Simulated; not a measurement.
# KYC: one candidate of a structure search, part 2 of 3

Aim: relax a trial structure of KYC and see where it ends.

DFT PBE, scalar-relativistic, plane waves, PAW. Earlier steps stand in the parts before.

## 3. Rough relaxation on the coarse mesh

Input file input.yaml:

```yaml
crystal:
  lattice:
    - [3.28568167, 0.0, 0.0]
    - [-1.64284083, 2.84548421, 0.0]
    - [0.0, 0.0, 18.0]
  atoms:
    - { symbol: K, position: [0.0, 0.0, 0.40713664] }
    - { symbol: "Y", position: [0.0, 0.0, 0.59286336] }
    - { symbol: C, position: [0.33333333, 0.66666667, 0.49342464] }
  periodic: [true, true, false]
basis:
  ecutwfc: 420
kpoints:
  mp_grid: { grid: [6, 6, 1] }
hamiltonian:
  xc: pbe
scf:
  occupations: { method: gaussian, width: 0.1 }
  lower_state_search: "off"
output:
  forces: true
  stress: true
  eigenvalues: true
relax:
  adjacent_minimum: "off"
  f_tol: 0.04
  max_steps: 70
  cell: { stress_2d_tol: 0.16 }
```

Run with:

```console
dft run input.yaml --threads 1 --pin off --max-ram 2048MiB --backend cpu --events-out ev --progress --plain --runs-dir out
```

Standard output:

```text
Warning: crystal.periodic: the lattice vector that does not repeat stood 0.000° off the slab's normal, 18.000 Å along it as the deck builds it. The run solves the slab on a vector along the normal, 30.486 Å long, with every atom where it was (on the deck's vector they left 14.66 Å outside them, and the widest stretch free of ions among them is 1.79 Å). A fractional position that the run reports is one of the run's cell, which starts as this one, and not of the deck's: it goes into a deck with that cell's vectors. The slab on that cell runs as it stands in a deck that lists each atom with its symbol and moment, types crystal.periodic and leaves out crystal.checkpoint, crystal.saddle_side, crystal.structure_sha256, crystal.space_group, crystal.setting, crystal.reduce_to_primitive, crystal.supercell, crystal.defects and each atom's wyckoff. Where those keys changed the vectors of the plane, lay the indices of each lattice_plane and lattice_line anew on these rows. Along the normal they count this vector already. An outside_sphere can name other atoms there (type this run's as sites). In the order of the run's atom list the slab is: crystal.lattice: [[3.28568167, 0.0, 0.0], [-1.64284083, 2.84548421, 0.0], [0.0, -0.0, 30.48616192]]; position: [0.0, 0.0, 0.24038642644590397]; position: [0.0, 0.0, 0.3500453913484954]; position: [0.33333333, 0.66666667, 0.29133360713974715];
Warning: the atoms were moved onto the symmetric positions of the space group found under crystal.symmetry.tolerance 1.0e-5 (fractional; no operation is sought that the atoms, as they stand in a round, miss by more than twice it, and no atom is moved by as much as it), and the run uses the moved positions. Before a round's move an operation carried an atom to 2.19e-8 Å from where it should land, the largest such distance. Atom 2 (counting from 0) moved farthest, by 1.90e-8 Å; the longest move in fractions of the cell, of whichever atom, is 4.7e-4 of the tolerance, in 1 round. To run the atoms as typed, lower crystal.symmetry.tolerance until the operations that they miss are no longer found, or set crystal.symmetry.detect: false (a key that needs symmetry detection or time reversal refuses this as the deck is read). The cell that the run holds for the slab and the positions used, fractions of it, in the order of the run's atom list, to be typed as slab_cell_height_set says: crystal.lattice: [[3.2856819096183387, -2.8867514347762006e-9, 0.0], [-1.6428409523091692, 2.8454840039278224, 0.0], [0.0, 0.0, 30.48616192]]; position: [6.167905696957429e-17, -8.635067971604497e-17, 0.24038642644590397]; position: [6.167905696957429e-17, -8.635067971604497e-17, 0.3500453913484954]; position: [0.3333333333333333, 0.6666666666666666, 0.29133360713974715]; The lattice was moved too: crystal.lattice misses the space group found at crystal.symmetry.tolerance 1.0e-5 in a digit that the deck types, which is why this is a warning: making the lattice exact moves one of its numbers by a whole unit of that number's last typed decimal, or more. The operation that it misses by the most changes a squared length by the fraction 2.54e-7. The run uses the lattice that is a stretch of the typed one, with no rotation, onto the one that keeps every operation to a double's rounding (on a very oblique basis the stretch itself rounds by more); the deck's lattice vector that moved farthest moved by 2.40e-7 Å. To run the lattice as typed, set crystal.symmetry.tolerance under 3.51e-9, the least fraction by which an operation that the lattice misses changes a squared length (the same key also sets how far an atom may lie from its image, so lowering it can lose operations that the atoms keep only within it), or set crystal.symmetry.detect: false, as for the atoms. crystal.lattice made exact, in Å and degrees: [[3.2856819096183387, -2.8867514347762006e-9, 0.0], [-1.6428409523091692, 2.8454840039278224, 0.0], [0.0, 0.0, 30.48616192]]. It is of the cell that the run set for the slab: pasted over the deck's crystal.lattice together with the atoms' positions on it (this notice's atoms.positions_frac where the atoms moved, else slab_cell_height_set's deck.positions_frac) it runs the same cell (given as lengths and angles, that cell in the form's own orientation, a rigid turn of the misfit's size from the one run here, for which a checkpoint.post_process_only pass over this run's state can be refused: where this run relaxes nothing, give such a pass this deck's own crystal.lattice, as typed; behind a relaxation, as crystal.lattice, the state's own cell, identity.cell in its checkpoint.json), and a matrix so pasted ends this notice, except on a very skew basis of the lattice, where the rounding of the pasted numbers themselves can read as a misfit: the cell is then moved again, and that move is told again. The lattice as run is in this notice's lattice.as_run_ang field (Run.prep()["deck_notices"] in Python, the deck_notice line of an events file, deck_notices of dft run --dry-run=json, or deck_notices in record.json in the deck's checkpoint.write directory).
Warning: RAYON_NUM_THREADS=1 ignored (pool sized by the plan → 1); use --threads N
crystal.periodic: the lattice vector that does not repeat stood 0.000° off the slab's normal, 18.000 Å along it as the deck builds it. The run solves the slab on a vector along the normal, 30.486 Å long, with every atom where it was (on the deck's vector they left 14.66 Å outside them, and the widest stretch free of ions among them is 1.79 Å). A fractional position that the run reports is one of the run's cell, which starts as this one, and not of the deck's: it goes into a deck with that cell's vectors. The slab on that cell runs as it stands in a deck that lists each atom with its symbol and moment, types crystal.periodic and leaves out crystal.checkpoint, crystal.saddle_side, crystal.structure_sha256, crystal.space_group, crystal.setting, crystal.reduce_to_primitive, crystal.supercell, crystal.defects and each atom's wyckoff. Where those keys changed the vectors of the plane, lay the indices of each lattice_plane and lattice_line anew on these rows. Along the normal they count this vector already. An outside_sphere can name other atoms there (type this run's as sites). In the order of the run's atom list the slab is: crystal.lattice: [[3.28568167, 0.0, 0.0], [-1.64284083, 2.84548421, 0.0], [0.0, -0.0, 30.48616192]]; position: [0.0, 0.0, 0.24038642644590397]; position: [0.0, 0.0, 0.3500453913484954]; position: [0.33333333, 0.66666667, 0.29133360713974715];
Engine: dft, aarch64-unknown-linux-gnu
Pseudopotentials: kind: paw
Pseudopotential: K, paw, valence charge 9, recommended cutoff 420 eV (normal), K.paw
Pseudopotential: Y, paw, valence charge 11, recommended cutoff 420 eV (normal), Y.paw
Pseudopotential: C, paw, valence charge 4, recommended cutoff 420 eV (normal), C.paw
Functional definition: PBE
  parameter kappa = 0.804
  parameter beta = 0.06672455060314922
  exchange = pbe_x(kappa = kappa, mu = beta*pi^2/3)
  correlation = pbe_c(beta = beta)
Crystal: 3 atoms, lattice volume = 285.026 Å³
Basis set: ecut = 420 eV, 5681 PW (Γ), exchange–correlation on 48×48×432 points (8 copies of the dense FFT grid, shifted against one another)
Bands: 16, of which v1, the nominal top of the filled ones, is band 12 counted from 1 (11 counted from 0)
Symmetry: 6 space group operations
Space group: P3m1 (ITA 156), of the structure as read, at distance tolerance 6.6e-5 Å
k-points: 7 of 36 (time reversal used)
Non-local potential: K, projectors of the file, l = 0: 3, l = 1: 2, l = 2: 2
Non-local potential: Y, projectors of the file, l = 0: 3, l = 1: 2, l = 2: 2, l = 3: 1
Non-local potential: C, projectors of the file, l = 0: 2, l = 1: 2, l = 2: 1
PAW form: soft (Blöchl's): semilocal exchange-correlation on the pseudo side does not see the compensation charge
PAW one-centre angular grid: K, 110 points (default); XC on 64 Gauss nodes
PAW one-centre angular grid: Y, 590 points (default); XC on 64 Gauss nodes
PAW one-centre angular grid: C, 110 points (default); XC on 64 Gauss nodes
Initial density: superposition of atomic densities (neutral atoms: chi_scale 0, normalization atom), corrected by the library's trained network
Initial wavefunctions: pseudopotential atomic-orbital guess
Functional: x = pbe(κ = 0.804, μ = 0.2195149727645171), c = pbe(β = 0.06672455060314922)
SCF iter   1: F=—  HF=-5633.004887 eV  |F-HF|=—  |Δ(HF+E_count)|=         —  Δρ=1.15e-2  dr2=3.57e0  ethr=1.77e-3  ⟨swp⟩=10.6  Hψ=945  notcnv=0
preconditioner: auto → LDOS  [insulator: Δε(μ)=0.130 eV  Ē_g=9.247 eV  σ=0.100 eV  W_gap=0.51  n_scr=16 (ndim 8)  ℏωp=8.2 eV  f_vac=0.707  D(μ)=3.02/eV (n_scr^D=12)  ε∞_Penn≈1.8  β→1.0]
SCF iter   2: F=—  HF=-5632.889632 eV  |F-HF|=—  |Δ(HF+E_count)|=   1.15e-1  Δρ=8.91e-3  dr2=2.34e0  ethr=1.77e-3  ⟨swp⟩=4.1  Hψ=271  notcnv=0
SCF iter   3: F=—  HF=-5632.824813 eV  |F-HF|=—  |Δ(HF+E_count)|=   6.48e-2  Δρ=1.81e-3  dr2=7.37e-2  ethr=1.77e-3  ⟨swp⟩=3.1  Hψ=189  notcnv=0
SCF iter   4: F=—  HF=-5632.822838 eV  |F-HF|=—  |Δ(HF+E_count)|=   1.97e-3  Δρ=7.63e-4  dr2=1.74e-2  ethr=3.07e-4  ⟨swp⟩=2.3  Hψ=153  notcnv=0
SCF iter   5: F=—  HF=-5632.822991 eV  |F-HF|=—  |Δ(HF+E_count)|=   1.53e-4  Δρ=1.75e-4  dr2=5.44e-4  ethr=7.27e-5  ⟨swp⟩=2.0  Hψ=165  notcnv=0
SCF iter   6: F=—  HF=-5632.823101 eV  |F-HF|=—  |Δ(HF+E_count)|=   1.10e-4  Δρ=1.23e-4  dr2=1.86e-4  ethr=2.27e-6  ⟨swp⟩=3.1  Hψ=210  notcnv=0
SCF iter   7: F=—  HF=-5632.823102 eV  |F-HF|=—  |Δ(HF+E_count)|=   1.32e-6  Δρ=4.81e-5  dr2=2.82e-5  ethr=7.74e-7  ⟨swp⟩=2.1  Hψ=165  notcnv=0
SCF iter   8: F=—  HF=-5632.823111 eV  |F-HF|=—  |Δ(HF+E_count)|=   9.01e-6  Δρ=1.72e-5  dr2=4.05e-6  ethr=1.17e-7  ⟨swp⟩=2.9  Hψ=197  notcnv=0
SCF iter   9: F=—  HF=-5632.823112 eV  |F-HF|=—  |Δ(HF+E_count)|=   7.81e-7  Δρ=1.30e-5  dr2=5.31e-6  ethr=1.69e-8  ⟨swp⟩=3.1  Hψ=225  notcnv=0
SCF iter  10: F=—  HF=-5632.823112 eV  |F-HF|=—  |Δ(HF+E_count)|=   5.78e-8  Δρ=5.93e-6  dr2=3.46e-7  ethr=1.69e-8  ⟨swp⟩=2.1  Hψ=139  notcnv=0
SCF iter  11: F=—  HF=-5632.823113 eV  |F-HF|=—  |Δ(HF+E_count)|=   1.71e-7  Δρ=4.79e-6  dr2=2.32e-7  ethr=4.17e-10  ⟨swp⟩=10.3  Hψ=686  notcnv=0
SCF iter  12: F=-5632.823113 eV  HF=-5632.823113 eV  |F-HF|=5.61e-9  |Δ(HF+E_count)|=   1.34e-8  Δρ=1.08e-6  dr2=1.00e-8  ethr=4.17e-10  ⟨swp⟩=3.4  Hψ=455  notcnv=0
SCF 1 converged in 12 iterations: F = -5632.823113 eV  dr2 = 1.00e-8
relax step   1: F+E_penalty+E_count = -5632.82311252 eV  Δ(F+E_penalty+E_count) = +0.000e0 eV  max|allowed force component| = 4.303e0 eV/Å  Δτ_max = 0.0000 Å  P = +9.417 N/m  Ω = 285.026 Å³  fix = [c, alpha, beta]  reactions: c +0.000 N/m  (12 SCF iters, dr2 threshold 1.00e-7 eV, accepted)
[... from here on, the SCF cycles and remarks between the steps are left out ...]
relax step   2: F+E_penalty+E_count = -5633.99569860 eV  Δ(F+E_penalty+E_count) = -1.173e0 eV  max|allowed force component| = 2.734e0 eV/Å  Δτ_max = 0.1950 Å  P = +8.665 N/m  Ω = 289.531 Å³  energy of the carried Pulay correction = -4.694e-4 eV  fix = [c, alpha, beta]  reactions: c +0.000 N/m  (15 SCF iters, dr2 threshold 3.00e-7 eV, accepted)
relax step   3: F+E_penalty+E_count = -5634.52618188 eV  Δ(F+E_penalty+E_count) = -5.305e-1 eV  max|allowed force component| = 5.327e-1 eV/Å  Δτ_max = 0.1929 Å  P = +11.323 N/m  Ω = 296.585 Å³  energy of the carried Pulay correction = -1.190e-3 eV  fix = [c, alpha, beta]  reactions: c +0.000 N/m  (13 SCF iters, dr2 threshold 3.00e-7 eV, accepted)
relax step   4: F+E_penalty+E_count = -5635.01026211 eV  Δ(F+E_penalty+E_count) = -4.841e-1 eV  max|allowed force component| = 3.355e-1 eV/Å  Δτ_max = 0.0330 Å  P = +5.756 N/m  Ω = 325.714 Å³  energy of the carried Pulay correction = -3.989e-3 eV  fix = [c, alpha, beta]  reactions: c +0.000 N/m  (15 SCF iters, dr2 threshold 3.00e-7 eV, accepted)
relax step   5: F+E_penalty+E_count = -5635.26682368 eV  Δ(F+E_penalty+E_count) = -2.566e-1 eV  max|allowed force component| = 2.617e-1 eV/Å  Δτ_max = 0.0643 Å  P = +1.817 N/m  Ω = 356.895 Å³  energy of the carried Pulay correction = -6.706e-3 eV  fix = [c, alpha, beta]  reactions: c +0.000 N/m  (14 SCF iters, dr2 threshold 3.00e-7 eV, accepted)
relax step   6: F+E_penalty+E_count = -5635.31714149 eV  Δ(F+E_penalty+E_count) = -5.032e-2 eV  max|allowed force component| = 2.034e-1 eV/Å  Δτ_max = 0.0528 Å  P = -0.045 N/m  Ω = 375.925 Å³  energy of the carried Pulay correction = -8.240e-3 eV  fix = [c, alpha, beta]  reactions: c -0.000 N/m  (10 SCF iters, dr2 threshold 3.00e-7 eV, accepted)
relax step   7: F+E_penalty+E_count = -5635.32506078 eV  Δ(F+E_penalty+E_count) = -7.919e-3 eV  max|allowed force component| = 1.205e-1 eV/Å  Δτ_max = 0.1080 Å  P = +0.086 N/m  Ω = 379.174 Å³  energy of the carried Pulay correction = -8.494e-3 eV  fix = [c, alpha, beta]  reactions: c +0.000 N/m  (9 SCF iters, dr2 threshold 3.00e-7 eV, accepted)
relax step   8: F+E_penalty+E_count = -5635.32812725 eV  Δ(F+E_penalty+E_count) = -3.066e-3 eV  max|allowed force component| = 4.582e-2 eV/Å  Δτ_max = 0.0402 Å  P = +0.010 N/m  Ω = 380.429 Å³  energy of the carried Pulay correction = -8.591e-3 eV  fix = [c, alpha, beta]  reactions: c +0.000 N/m  (8 SCF iters, dr2 threshold 3.00e-7 eV, accepted)
relax step   9: F+E_penalty+E_count = -5635.32836303 eV  Δ(F+E_penalty+E_count) = -2.358e-4 eV  max|allowed force component| = 1.700e-3 eV/Å  Δτ_max = 0.0061 Å  P = -0.014 N/m  Ω = 380.028 Å³  energy of the carried Pulay correction = -8.560e-3 eV  fix = [c, alpha, beta]  reactions: c -0.000 N/m  (7 SCF iters, dr2 threshold 1.31e-7 eV, accepted)
relax step  10: F+E_penalty+E_count = -5635.37208735 eV  Δ(F+E_penalty+E_count) = -4.372e-2 eV  max|allowed force component| = 6.559e-3 eV/Å  Δτ_max = 0.0000 Å  P = +0.449 N/m  Ω = 380.028 Å³  fix = [c, alpha, beta]  reactions: c +0.000 N/m  stress off target by 4.49e-1 N/m on what of the cell is left free  SCF on the basis re-selected at this cell (its energy is not comparable with the rows above)  (9 SCF iters)
relax step  11: F+E_penalty+E_count = -5635.37414196 eV  Δ(F+E_penalty+E_count) = -2.055e-3 eV  max|allowed force component| = 3.748e-3 eV/Å  Δτ_max = 0.0158 Å  P = +0.035 N/m  Ω = 384.869 Å³  energy of the carried Pulay correction = -4.204e-4 eV  fix = [c, alpha, beta]  reactions: c +0.000 N/m  (7 SCF iters, dr2 threshold 2.83e-7 eV, accepted)
relax step  12: F+E_penalty+E_count = -5635.37458357 eV  Δ(F+E_penalty+E_count) = -4.416e-4 eV  max|allowed force component| = 3.774e-3 eV/Å  Δτ_max = 0.0000 Å  P = +0.037 N/m  Ω = 384.869 Å³  fix = [c, alpha, beta]  reactions: c +0.000 N/m  stress off target by 3.67e-2 N/m on what of the cell is left free  SCF on the basis re-selected at this cell (its energy is not comparable with the rows above)  (6 SCF iters)
basis re-selected at this cell: Δ(F+E_penalty+E_count) = -4.416e-4 eV, ΔP = +0.002 N/m vs the last step (what re-selecting the basis moved, of the pressure what is left beyond the Pulay correction that the steps carried, after the strain that the cell walked since its last selection, with what the two solves' SCF thresholds leave and, on support functions, any second-order correction that the steps lacked; it is no measure of the basis error at this ecutwfc). This SCF's stress stands 3.67e-2 N/m from its target on what of the cell is left free (relax.cell.stress_2d_tol is 1.60e-1 N/m) and its largest allowed force component is 3.77e-3 eV/Å (relax.f_tol is 4.00e-2 eV/Å): within both
SCF converged after 6 iterations
Free energy (F): -5635.374584 eV
Harris-Foulkes:  -5635.374584 eV  (|F-HF|=1.54e-10)
Internal energy: -5635.347658 eV  (E = F + TS)
E sigma→0 (E₀):  -5635.361121 eV
Entropy (-TS):   -0.026925 eV (-8.975 meV/atom)
Fermi energy:    -2.749273 eV
--- Per-component energies (eV) ---
  E_band       = -453.016835
  E_kinetic    = 643.186285
  E_local      = -25686.926526  (includes V_loc(G=0)·N_el)
  E_nonlocal   = 90.512677
  E_hartree    = 12504.684142
  E_xc         = -354.939238
  E_vxc        = -421.321181  (∫ρ·V_xc dr)
  E_paw        = -3705.662258  (= ΣΔE_a)
  E_vpaw       = -87.836005  (= ΣTr[D̂ρ^β])
  E_aug_tail   = 0.000005  (compensation charges beyond the density's cutoff)
  E_ewald      = 10873.797254
  E_smearing   = -0.026925  (= −TS)
  E_closure    = 0.000000  (closes the sum)
  Σ components = -5635.374584   (vs F -5635.374584, Δ=0.00e0)
--- Forces (eV/Å), atoms counted from 1 ---
  atom   1  K      0.00000000     0.00000000    -0.00111795
  atom   2  Y     -0.00000000    -0.00000000    -0.00265747
  atom   3  C      0.00000000     0.00000000     0.00377399
  max |Σ_I F_I| component: 1.42e-6 eV/Å
--- 2D stress c σ (N/m, compression-positive) ---
        0.036659       0.000000      -0.000000
        0.000000       0.036659       0.000000
       -0.000000       0.000000       0.000000
  P = ½ c Tr σ = 0.0367 N/m
--- Band table (eV; the first three rows and the last of 7) ---
  k-point 0: bands = ["-44.2558", "-34.3989", "-24.6240", "-24.0794", "-24.0794", "-17.9407", "-17.7185", "-17.7185", "-11.0276", "-4.6004", "-3.5031", "-3.5031", "-3.2423", "-2.5627", "-0.8707", "-0.1730"]
  k-point 1: bands = ["-44.2501", "-34.3895", "-24.6129", "-24.1657", "-24.0982", "-17.9241", "-17.8128", "-17.7390", "-10.8216", "-4.3459", "-3.9325", "-3.2755", "-2.8019", "-2.2140", "-0.4715", "0.1800"]
  k-point 2: bands = ["-44.2386", "-34.3705", "-24.5900", "-24.3331", "-24.1356", "-17.9946", "-17.8908", "-17.7797", "-10.4540", "-4.4228", "-3.4614", "-2.8493", "-1.9775", "-1.4269", "-0.0954", "0.4683"]
  k-point 6: bands = ["-44.2299", "-34.3562", "-24.5715", "-24.3503", "-24.2738", "-17.9734", "-17.9681", "-17.8658", "-10.1962", "-3.6482", "-3.3065", "-2.9299", "-1.2498", "-0.1078", "-0.0592", "-0.0293"]
--- Relaxed structure (10 steps of the walk, 10 accepted, 2 SCFs on fresh bases) ---
  F+E_penalty+E_count = -5635.37458357 eV   max|allowed force component| = 3.774e-3 eV/Å   (the final SCF, on the basis selected at the relaxed cell)
  cell:  # Å, volume = 384.8687 Å³
    - [3.818032374679636, -3.354466678498396e-9, 9.38001260226152e-81]
    - [-1.9090161844347644, 3.3065130306212236, -1.4714073170335713e-80]
    - [8.703233927089883e-80, -1.0739660656051813e-79, 30.48616192]
  atoms:
    - { symbol: K, position: [5.781197450884079e-17, -8.635067971604497e-17, 0.23475540440990936] }
    - { symbol: Y, position: [5.22805005628705e-17, -8.635067971604497e-17, 0.3363597565656651] }
    - { symbol: C, position: [0.3333333333333333, 0.6666666666666666, 0.31065026395857215] }
```

It took 54 s on 1 thread of Arm Neoverse V2, shared host; peak memory 0.49 GiB.

The steps of the relaxation:

```csv
step,energy from step 1 (eV/cell),largest force component (eV/Å),area (Å²)
1,0.0000,4.3032,9.349
2,-1.1726,2.7340,9.497
3,-1.7031,0.5327,9.728
4,-2.1871,0.3355,10.684
5,-2.4437,0.2617,11.707
6,-2.4940,0.2034,12.331
7,-2.5019,0.1205,12.438
8,-2.5050,0.0458,12.479
9,-2.5052,0.0017,12.466
10,-2.5490,0.0066,12.466
11,-2.5510,0.0037,12.624
12,-2.5515,0.0038,12.624
```

Step 1 is the start. The plane-wave basis is chosen anew at steps 10, 12, where the geometry repeats and the energy can jump. The program itself set the box along c to 30.5 Å, to cut off the images.

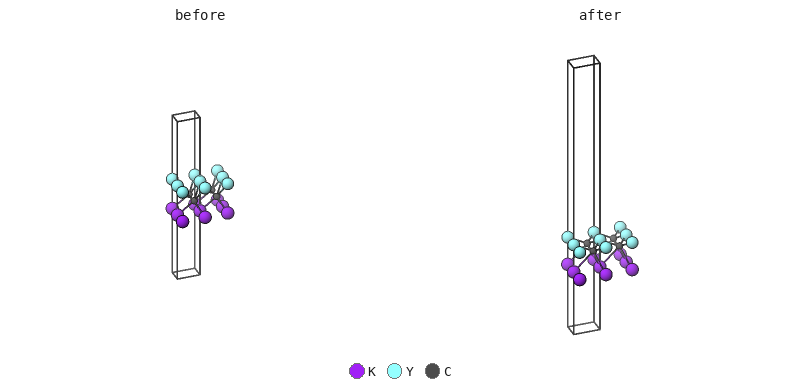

The sheet before (left) and after (right) the relaxation, at one scale.

```csv
,before,after
a (Å),3.286,3.818
b (Å),3.286,3.818
γ (°),120.0,120.0
area (Å²/atom),3.12,4.21
thickness between outermost nuclei (Å),3.34,3.10
shortest distance (Å),2.452,2.340
layer group,p3m1 (No. 69),p3m1 (No. 69)
```

## 4. Spin check on a coarse mesh

Input file input.yaml:

```yaml
crystal:
  lattice:
    - [3.8180323747, -3.4e-09, 0.0]
    - [-1.9090161844, 3.3065130306, 0.0]
    - [0.0, 0.0, 30.48616192]
  atoms:
    - { symbol: K, position: [0.0, 0.0, 0.2347554044] }
    - { symbol: "Y", position: [0.0, 0.0, 0.3363597566] }
    - { symbol: C, position: [0.3333333333, 0.6666666667, 0.310650264], spin: 1.0 }
  periodic: [true, true, false]
basis:
  ecutwfc: 420
kpoints:
  mp_grid: { grid: [6, 6, 1] }
hamiltonian:
  xc: pbe
scf:
  occupations: { method: gaussian, width: 0.1 }
  lower_state_search: "off"
output:
  forces: true
  stress: true
  eigenvalues: true
  populations: true
magnetization:
  spin_polarized: true
```

Run with:

```console
dft run input.yaml --threads 1 --pin off --max-ram 2048MiB --backend cpu --events-out ev --progress --plain --runs-dir out
```

Standard output, shortened:

```text
[...]
SCF converged after 30 iterations
Magnetization: 0.3807 μB (12.1904 up, 11.8096 down)
Absolute magnetization: 0.4507 μB (∫|ρ↑−ρ↓|, with the PAW one-centre terms)
Spin contamination: 0.0090 ħ² per cell (⟨S²⟩ above its minimum at these occupations)
Per-site moments (μB) at R_I (Å): [(0.004724199550996301, 1.277729777340187), (0.0302627939426131, 0.9650596593278798), (0.24229673629413867, 0.9650596593278798)]
[...]
  k-point 0 ↑: bands = ["-44.3679", "-34.4559", "-24.7376", "-24.1944", "-24.1944", "-17.9992", "-17.7748", "-17.7748", "-11.2816", "-4.7175", "-3.7506", "-3.7506", "-3.3046", "-2.6344", "-0.9182 (-0.9199°)", "-0.1883", "0.2163"]
[...]
  ° read free of the cell's end (the report's vacuum.weakly_bound_levels)
--- Löwdin populations: 3 sites ---
  site symbol       q [e]    m [muB]
     0      K      8.4517     0.0116
     1      Y     10.4411     0.0266
     2      C      4.9219     0.3349
  spilling = 0.007721 (of n_electrons = 24.000000)
```

It took 25 s on 1 thread of Arm Neoverse V2, shared host; peak memory 0.53 GiB.

Per atom:

```csv
atom,moment in the atom's sphere (μB),Löwdin electrons
K1,0.00,8.45
Y2,0.03,10.44
C3,0.24,4.92
```

The Löwdin counts miss 0.19 of the 24 electrons, which the atomic orbitals do not span, so they are no charges.

The same cell is solved with trial moments on C. The largest site moment that stays is 0.24 μB and the cell's total 0.38 μB. The workflow keeps spin only above 0.25 μB on a site, so the next run goes without spin, although a moment survived, so a magnetic state may lie a little lower.

(Continued in part 3 of 3.)
